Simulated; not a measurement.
TlIO$_{3}$: single-point calculation

TlIO$_{3}$ (5 atoms in the cell), computed with DFT PBE, spin-orbit coupling, plane waves, PAW.

The structure derives from a Materials Project entry. Figures and captions count atoms from 1; the log counts them from 0 in places.

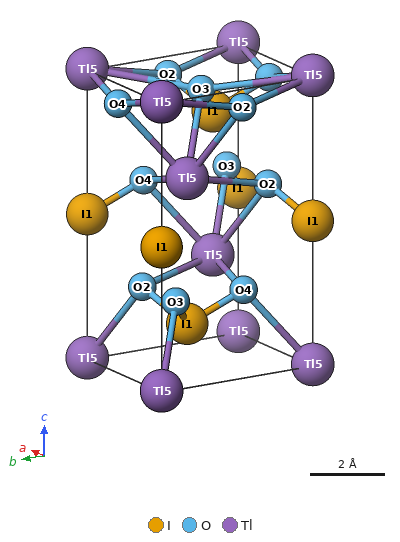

Figure 1. The structure as given in the input (ball-and-stick view of the cell 3 times as large as that of the calculation, set on its symmetry axes, seen at an oblique angle; atoms are numbered from 1 in the order of the input).

## The input
```yaml
crystal:
  lattice:
    - [3.143866322, 1.8151120673, 2.6671481322]
    - [-3.143866322, 1.8151120673, 2.6671481322]
    - [0.0, -3.6302241346, 2.6671481323]
  atoms:
    - { symbol: I, position: [0.5024569203, 0.5024569203, 0.5024569203] }
    - { symbol: O, position: [0.909286428, 0.4601639398, 0.4601639398] }
    - { symbol: O, position: [0.4601639398, 0.909286428, 0.4601639398] }
    - { symbol: O, position: [0.4601639398, 0.4601639398, 0.909286428] }
    - { symbol: Tl, position: [0.005628782, 0.005628782, 0.005628782] }
basis:
  ecutwfc: 420
  ecutrho_ratio: 4
kpoints:
  mp_grid: { grid: [6, 6, 6] }
hamiltonian:
  xc: pbe
scf:
  occupations: { method: gaussian, width: 0.05 }
output:
  forces: true
  stress: true
  eigenvalues: true
  populations: true
  eigenstates:
    kpoints:
      - [0.421277345, -0.474685773, -0.474421696]
      - [0.427281688, -0.480690115, -0.474421696]
      - [0.415273003, -0.46868143, -0.474421696]
      - [0.424743954, -0.471219164, -0.481354913]
      - [0.417810737, -0.478152382, -0.467488479]
      - [0.426371223, -0.469591895, -0.469327818]
      - [0.416183468, -0.479779651, -0.479515574]
      - [0.427974319, -0.476480222, -0.479324221]
      - [0.414580372, -0.472891324, -0.469519171]
      - [0.429124972, -0.475329569, -0.47081978]
      - [0.413429719, -0.474041977, -0.478023611]
      - [0.427330523, -0.468632595, -0.475722305]
      - [0.415224167, -0.480738951, -0.473121086]
      - [0.429686353, -0.473209982, -0.475483639]
      - [0.412868338, -0.476161563, -0.473359753]
      - [-0.5, -0.5, -0.5]
      - [-0.493995658, -0.506004342, -0.5]
      - [-0.506004342, -0.493995658, -0.5]
      - [-0.496533391, -0.496533391, -0.506933217]
      - [-0.503466609, -0.503466609, -0.493066783]
      - [-0.494906122, -0.494906122, -0.494906122]
      - [-0.505093878, -0.505093878, -0.505093878]
      - [-0.493303026, -0.501794449, -0.504902525]
      - [-0.506696974, -0.498205551, -0.495097475]
      - [-0.492152373, -0.500643796, -0.496398085]
      - [-0.507847627, -0.499356204, -0.503601915]
      - [-0.493946822, -0.493946822, -0.50130061]
      - [-0.506053178, -0.506053178, -0.49869939]
      - [-0.491590992, -0.49852421, -0.501061943]
      - [-0.508409008, -0.50147579, -0.498938057]
    de_dk: true
    e_range: [-1.745924326128, 1.761196966586]
magnetization:
  noncollinear: true
  spin_orbit: true
```

Hardware: 8 threads of Arm Neoverse V1, 24 GiB of memory available, shared host.

Launched with:
```bash
dft run input.yaml --threads 8 --pin off --max-ram 15360MiB --backend cpu --events-out ev --progress --plain --runs-dir out
```

## Output
```
Engine: dft, aarch64-unknown-linux-gnu
Pseudopotentials: kind: paw_fr
Pseudopotential: I, paw_fr, valence charge 17, recommended cutoff 420 eV (normal), I.paw#standard-fr
Pseudopotential: O, paw_fr, valence charge 6, recommended cutoff 420 eV (normal), O.paw#standard-fr
Pseudopotential: Tl, paw_fr, valence charge 13, recommended cutoff 420 eV (normal), Tl.paw#standard-fr
Functional definition: PBE
  parameter kappa = 0.804
  parameter beta = 0.06672455060314922
  exchange = pbe_x(kappa = kappa, mu = beta*pi^2/3)
  correlation = pbe_c(beta = beta)
non-collinear run that drives no moment, with spin-orbit: no starting moment large enough to seed its density (crystal.atoms[].spin), no starting occupations that ask for one, no magnetisation constraint and no magnetic field, so the semilocal B_xc is pinned to zero
Crystal: 5 atoms, lattice volume = 91.320 Å³
Basis set: ecut = 420 eV, 1785 PW (Γ), exchange–correlation on 64×64×64 points (8 copies of the dense FFT grid, shifted against one another)
Bands: 58, of which v1, the nominal top of the filled ones, is band 48 counted from 1 (47 counted from 0)
Symmetry: 6 space group operations + 6 with time reversal
Magnetic group: BNS 160.66 (UNI 1296), of the structure as read, at distance tolerance 4.5e-5 Å
k-points: 32 of 216 (time reversal used)
Projection manifold: j_resolved (fully-relativistic pseudo-atomic orbitals)
Non-local potential: I, projectors of the file, l = 0: 2, l = 1: 4, l = 2: 4, l = 3: 4
Non-local potential: O, projectors of the file, l = 0: 2, l = 1: 4, l = 2: 2
Non-local potential: Tl, projectors of the file, l = 0: 2, l = 1: 4, l = 2: 4, l = 3: 2
PAW form: soft (Blöchl's): semilocal exchange-correlation on the pseudo side does not see the compensation charge
PAW one-centre angular grid: I, 590 points (default); XC on 96 Gauss nodes
PAW one-centre angular grid: O, 110 points (default); XC on 64 Gauss nodes
PAW one-centre angular grid: Tl, 590 points (default); XC on 64 Gauss nodes
Initial density: superposition of atomic densities (chi_scale 0.1, normalization cell, long waves kept (reshape's long-wave potential 0.12 eV rms))
Initial wavefunctions: pseudopotential atomic-orbital guess
Functional: x = pbe(κ = 0.804, μ = 0.2195149727645171), c = pbe(β = 0.06672455060314922)
SCF iter   1: F=—  HF=-20697.508019 eV  |F-HF|=—  |Δ(HF+E_count)|=         —  Δρ=7.74e-2  dr2=1.08e1  dr2_m=0.00e0 (ungated)  ethr=3.10e-3  |M|=0.00e0 ∫|m|=0.00e0 μB  |m|>n=0.0e0 m-floor=0.0e0 τ_xc=0.0e0  β_m=0.30  ⟨swp⟩=7.5  Hψ=9545  notcnv=0  defer=9
preconditioner: auto → Resta (q_TF=auto, 2.451 Å⁻¹)  ε∞=4.3  [insulator: Δε(μ)=0.952 eV  Ē_g=13.213 eV  σ=0.050 eV  W_gap=1.00  n_scr=26 (ndim 8)  ℏωp=24.0 eV  f_vac=0.009  D(μ)=0.00/eV (n_scr^D=0)  ε∞_Penn≈4.3]
spin=Noncollinear: Resta preconditioning applied to the charge; magnetization (m_x, m_y, m_z) channels mix plain (no charge-response kernel on spin).
SCF iter   2: F=—  HF=-20695.187039 eV  |F-HF|=—  |Δ(HF+E_count)|=    2.32e0  Δρ=5.02e-2  dr2=4.92e0  dr2_m=0.00e0 (ungated)  ethr=3.10e-3  |M|=0.00e0 ∫|m|=0.00e0 μB  |m|>n=0.0e0 m-floor=0.0e0 τ_xc=0.0e0  β_m=0.55  ⟨swp⟩=2.9  Hψ=3508  notcnv=0  defer=134
SCF iter   3: F=—  HF=-20693.293093 eV  |F-HF|=—  |Δ(HF+E_count)|=    1.89e0  Δρ=1.67e-2  dr2=3.98e-1  dr2_m=0.00e0 (ungated)  ethr=3.10e-3  |M|=0.00e0 ∫|m|=0.00e0 μB  |m|>n=0.0e0 m-floor=0.0e0 τ_xc=0.0e0  β_m=0.57  ⟨swp⟩=4.1  Hψ=5437  notcnv=0  defer=170
SCF iter   4: F=—  HF=-20693.168157 eV  |F-HF|=—  |Δ(HF+E_count)|=   1.25e-1  Δρ=6.50e-3  dr2=4.91e-2  dr2_m=0.00e0 (ungated)  ethr=8.30e-4  |M|=0.00e0 ∫|m|=0.00e0 μB  |m|>n=0.0e0 m-floor=0.0e0 τ_xc=0.0e0  β_m=0.70  ⟨swp⟩=4.0  Hψ=3257  notcnv=0  defer=171
SCF iter   5: F=—  HF=-20693.155911 eV  |F-HF|=—  |Δ(HF+E_count)|=   1.22e-2  Δρ=1.71e-3  dr2=3.87e-3  dr2_m=0.00e0 (ungated)  ethr=1.02e-4  |M|=0.00e0 ∫|m|=0.00e0 μB  |m|>n=0.0e0 m-floor=0.0e0 τ_xc=0.0e0  β_m=0.85  ⟨swp⟩=3.4  Hψ=3502  notcnv=0  defer=168
SCF iter   6: F=—  HF=-20693.155666 eV  |F-HF|=—  |Δ(HF+E_count)|=   2.45e-4  Δρ=4.62e-4  dr2=1.88e-4  dr2_m=0.00e0 (ungated)  ethr=8.06e-6  |M|=0.00e0 ∫|m|=0.00e0 μB  |m|>n=0.0e0 m-floor=0.0e0 τ_xc=0.0e0  β_m=0.90  ⟨swp⟩=2.2  Hψ=2959  notcnv=0  defer=166
SCF iter   7: F=—  HF=-20693.155722 eV  |F-HF|=—  |Δ(HF+E_count)|=   5.56e-5  Δρ=1.02e-4  dr2=5.94e-6  dr2_m=0.00e0 (ungated)  ethr=3.93e-7  |M|=0.00e0 ∫|m|=0.00e0 μB  |m|>n=0.0e0 m-floor=0.0e0 τ_xc=0.0e0  β_m=0.92  ⟨swp⟩=2.0  Hψ=3252  notcnv=0  defer=166
SCF iter   8: F=—  HF=-20693.155730 eV  |F-HF|=—  |Δ(HF+E_count)|=   7.49e-6  Δρ=2.92e-5  dr2=8.54e-7  dr2_m=0.00e0 (ungated)  ethr=1.24e-8  |M|=0.00e0 ∫|m|=0.00e0 μB  |m|>n=0.0e0 m-floor=0.0e0 τ_xc=0.0e0  β_m=0.94  ⟨swp⟩=2.0  Hψ=3226  notcnv=0  defer=166
SCF iter   9: F=—  HF=-20693.155818 eV  |F-HF|=—  |Δ(HF+E_count)|=   8.83e-5  Δρ=6.06e-6  dr2=3.96e-8  dr2_m=0.00e0 (ungated)  ethr=1.78e-9  |M|=0.00e0 ∫|m|=0.00e0 μB  |m|>n=0.0e0 m-floor=0.0e0 τ_xc=0.0e0  β_m=0.97  ⟨swp⟩=2.1  Hψ=2772  notcnv=0  defer=166
SCF iter  10: F=—  HF=-20693.155818 eV  |F-HF|=—  |Δ(HF+E_count)|=   7.88e-8  Δρ=2.01e-6  dr2=4.01e-9  dr2_m=0.00e0 (ungated)  ethr=8.26e-11  |M|=0.00e0 ∫|m|=0.00e0 μB  |m|>n=0.0e0 m-floor=0.0e0 τ_xc=0.0e0  β_m=0.99  ⟨swp⟩=2.0  Hψ=3147  notcnv=0  defer=166
SCF iter  11: F=—  HF=-20693.155818 eV  |F-HF|=—  |Δ(HF+E_count)|=   4.57e-9  Δρ=5.24e-7  dr2=1.97e-10  dr2_m=0.00e0 (ungated)  ethr=8.35e-12  |M|=0.00e0 ∫|m|=0.00e0 μB  |m|>n=0.0e0 m-floor=0.0e0 τ_xc=0.0e0  β_m=0.98  ⟨swp⟩=2.2  Hψ=2964  notcnv=0  defer=166
SCF iter  12: F=—  HF=-20693.155818 eV  |F-HF|=—  |Δ(HF+E_count)|=  1.16e-10  Δρ=1.77e-7  dr2=2.47e-11  dr2_m=0.00e0 (ungated)  ethr=1.00e-12  |M|=0.00e0 ∫|m|=0.00e0 μB  |m|>n=0.0e0 m-floor=0.0e0 τ_xc=0.0e0  β_m=0.99  ⟨swp⟩=2.0  Hψ=3200  notcnv=0  defer=166
SCF iter  13: F=-20693.155818 eV  HF=-20693.155818 eV  |F-HF|=3.64e-12  |Δ(HF+E_count)|=  3.64e-11  Δρ=4.42e-8  dr2=1.16e-12  dr2_m=0.00e0 (ungated)  ethr=1.00e-12  |M|=0.00e0 ∫|m|=0.00e0 μB  |m|>n=0.0e0 m-floor=0.0e0 τ_xc=0.0e0  ⟨swp⟩=15.6  Hψ=12402  notcnv=0
SCF 1 converged in 13 iterations: F = -20693.155818 eV  dr2 = 1.16e-12
  greatest PAW one-centre occupation: 0.999 electrons in one spin orbital (limit 2), on the I atom at site 0 (counted from 0), in its partial waves of l = 2
```

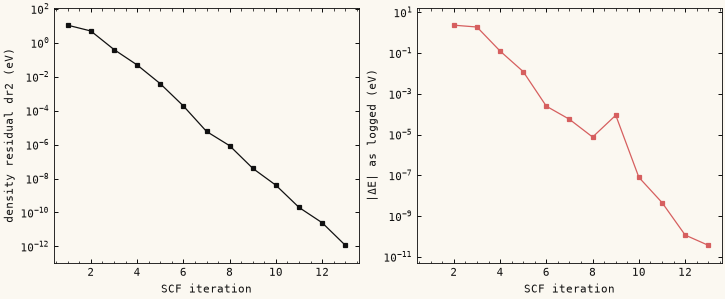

Figure 2. Convergence of the self-consistent field: density residual dr2 and size of the energy change against the SCF iteration. The residual falls at every step.

```
NSCF: frozen V_eff on 30 k-points
SCF converged after 13 iterations
Magnetization: |M| = 0.0000 μB,  M = (+0.0000, +0.0000, +0.0000) μB
Absolute magnetization: 0.0000 μB (∫|m|)
  site 0: m = (+0.0000, +0.0000, +0.0000) μB, |m| = 0.0000 μB  (R = 0.76 Å)
  site 1: m = (+0.0000, +0.0000, +0.0000) μB, |m| = 0.0000 μB  (R = 0.76 Å)
  site 2: m = (+0.0000, +0.0000, +0.0000) μB, |m| = 0.0000 μB  (R = 0.76 Å)
  site 3: m = (+0.0000, +0.0000, +0.0000) μB, |m| = 0.0000 μB  (R = 0.76 Å)
  site 4: m = (+0.0000, +0.0000, +0.0000) μB, |m| = 0.0000 μB  (R = 1.22 Å)
Free energy (F): -20693.155818 eV
Harris-Foulkes:  -20693.155818 eV  (|F-HF|=3.64e-12)
Internal energy: -20693.155818 eV  (E = F + TS)
E sigma→0 (E₀):  -20693.155818 eV
Fermi energy:    7.364720 eV
--- Per-component energies (eV) ---
  E_band       = -441.976994
  E_kinetic    = 1045.862350
  E_local      = -4107.364236  (includes V_loc(G=0)·N_el)
  E_nonlocal   = 370.352174
  E_hartree    = 1795.049430
  E_xc         = -580.563827
  E_vxc        = -553.354641  (∫ρ·V_xc dr)
  E_paw        = -15489.202228  (= ΣΔE_a)
  E_vpaw       = -787.578950  (= ΣTr[D̂ρ^β])
  E_aug_tail   = 0.007458  (compensation charges beyond the density's cutoff)
  E_ewald      = -3727.296940
  E_smearing   = -0.000000  (= −TS)
  E_closure    = 0.000000  (closes the sum)
  Σ components = -20693.155818   (vs F -20693.155818, Δ=0.00e0)
--- Forces (eV/Å), atoms counted from 1 ---
  atom   1  I      0.00000000    -0.00000000    -0.04759303
  atom   2  O      0.02895061     0.01671464     0.00967591
  atom   3  O     -0.02895061     0.01671464     0.00967591
  atom   4  O      0.00000000    -0.03342928     0.00967591
  atom   5  Tl     0.00000000     0.00000000     0.01856601
  max |Σ_I F_I| component: 7.01e-7 eV/Å
--- Stress (GPa, compression-positive) ---
        1.977036       0.000000       0.000000
       -0.000000       1.977036       0.000000
        0.000000       0.000000       2.002231
  P = ⅓ Tr σ = 1.9854 GPa (19.854 kbar)
--- Band table (eV; the first three rows and the last of 32) ---
  k-point 0: bands = ["-41.6855", "-41.6855", "-41.5914", "-41.5914", "-39.9968", "-39.9968", "-39.9205", "-39.9205", "-39.8666", "-39.8666", "-13.7408", "-13.7408", "-10.8386", "-10.8386", "-10.7832", "-10.7832", "-4.0960", "-4.0960", "-4.0929", "-4.0929", "-3.2523", "-3.2523", "-1.9286", "-1.9286", "-1.9256", "-1.9256", "-1.8937", "-1.8937", "-0.2372", "-0.2372", "0.2672", "0.2672", "0.2849", "0.2849", "3.3086", "3.3086", "4.5418", "4.5418", "4.5875", "4.5875", "4.7761", "4.7761", "4.7865", "4.7865", "4.8037", "4.8037", "5.1126", "5.1126", "11.7521", "11.7521", "12.4503", "12.4503", "13.0847", "13.0847", "13.2125", "13.2125", "13.4751", "13.4751"]
  k-point 1: bands = ["-41.6855", "-41.6855", "-41.5914", "-41.5914", "-39.9967", "-39.9967", "-39.9205", "-39.9205", "-39.8666", "-39.8666", "-13.6975", "-13.6947", "-10.8937", "-10.8825", "-10.8001", "-10.7983", "-4.1009", "-4.0997", "-4.0942", "-4.0900", "-3.5158", "-3.5086", "-1.9403", "-1.9336", "-1.9187", "-1.9071", "-1.8989", "-1.8979", "-0.2929", "-0.0552", "0.1893", "0.2497", "0.7645", "0.9521", "3.0899", "3.1230", "4.4426", "4.4463", "4.5920", "4.5989", "4.7960", "4.8044", "4.8275", "4.8344", "5.0857", "5.1117", "5.1193", "5.1224", "11.3174", "11.5149", "12.0623", "12.1194", "12.6622", "12.7728", "12.8977", "12.9382", "13.1340", "13.3563"]
  k-point 2: bands = ["-41.6854", "-41.6854", "-41.5914", "-41.5914", "-39.9967", "-39.9967", "-39.9204", "-39.9204", "-39.8666", "-39.8666", "-13.6013", "-13.5981", "-11.0298", "-11.0192", "-10.8025", "-10.8016", "-4.1123", "-4.1105", "-4.1019", "-4.0938", "-3.8912", "-3.8846", "-1.9502", "-1.9386", "-1.9174", "-1.9100", "-1.9011", "-1.8929", "-0.1423", "-0.0248", "0.3087", "0.3222", "1.5509", "1.6273", "3.0083", "3.0880", "4.2479", "4.2499", "4.5443", "4.5461", "4.8927", "4.8953", "4.9076", "4.9275", "5.1178", "5.1201", "5.7135", "5.7346", "10.4563", "10.5071", "10.9545", "11.0371", "12.3037", "12.3456", "12.6251", "12.6473", "12.9653", "13.0480"]
  k-point 31: bands = ["-41.6853", "-41.6853", "-41.5912", "-41.5912", "-39.9965", "-39.9965", "-39.9200", "-39.9200", "-39.8666", "-39.8666", "-13.1889", "-13.1889", "-11.1654", "-11.1654", "-11.0975", "-11.0975", "-5.7430", "-5.7430", "-4.0666", "-4.0666", "-4.0554", "-4.0554", "-1.8865", "-1.8865", "-1.8682", "-1.8682", "-1.8606", "-1.8606", "1.8227", "1.8227", "2.1457", "2.1457", "2.3260", "2.3260", "3.3904", "3.3904", "3.4470", "3.4470", "3.8217", "3.8217", "5.2828", "5.2828", "5.3215", "5.3215", "5.6071", "5.6071", "6.2035", "6.2035", "8.5259", "8.5259", "8.9805", "8.9805", "9.6564", "9.6564", "11.6364", "11.6364", "12.8105", "12.8105"]
--- Löwdin populations: 5 sites ---
  site symbol       q [e]
     0      I     14.5892
     1      O      6.8065
     2      O      6.8065
     3      O      6.8065
     4     Tl     12.6423
  spilling = 0.007269 (of n_electrons = 48.000000)
```

## File populations.tsv
```
# site	symbol	l	j	q
# orbitals = lowdin
# n_electrons = 48.000000
# spilling = 0.007269
0	I	0_5S	0.5	1.766096
0	I	1_5P	0.5	1.026007
0	I	1_5P	1.5	1.801413
0	I	2_4D	1.5	3.998387
0	I	2_4D	2.5	5.997258
1	O	0_2S	0.5	1.858922
1	O	1_2P	0.5	1.662373
1	O	1_2P	1.5	3.285254
2	O	0_2S	0.5	1.858922
2	O	1_2P	0.5	1.662373
2	O	1_2P	1.5	3.285254
3	O	0_2S	0.5	1.858922
3	O	1_2P	0.5	1.662373
3	O	1_2P	1.5	3.285254
4	Tl	0_6S	0.5	1.948031
4	Tl	1_6P	0.5	0.231146
4	Tl	1_6P	1.5	0.466211
4	Tl	2_5D	1.5	3.998957
4	Tl	2_5D	2.5	5.997917
```

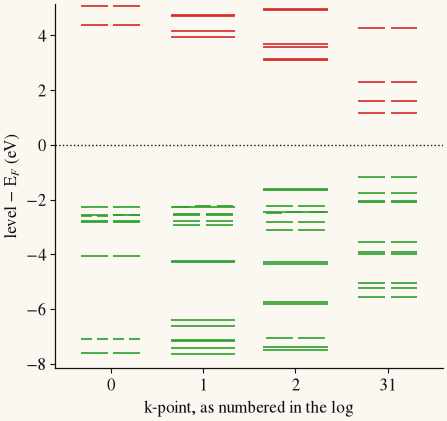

Figure 3. Kohn–Sham levels near the Fermi level (dotted) at the few k-points that the log prints; levels within 0.02 eV of each other stand side by side. Among these points the highest filled and lowest empty levels are 2.32 eV apart, which is the gap on the mesh.

## Key numbers

| quantity | value |
| --- | --- |
| outcome | converged |
| space group (tolerance 0.01 Å) | R3m (160) |
| electrons treated | 48 |
| free energy | −20693.1558 eV |
| Fermi energy | 7.365 eV |
| gap on the k-point mesh | 2.32 eV |
| net moment of the cell | 0.00 μB |
| integrated absolute moment | 0.00 μB |
| pressure | 1.99 GPa |
| largest force (length of the vector) | 0.048 eV/Å |
| wall time | 18 s (CPU time 2.2 min) |
| peak memory | 1.2 GiB |
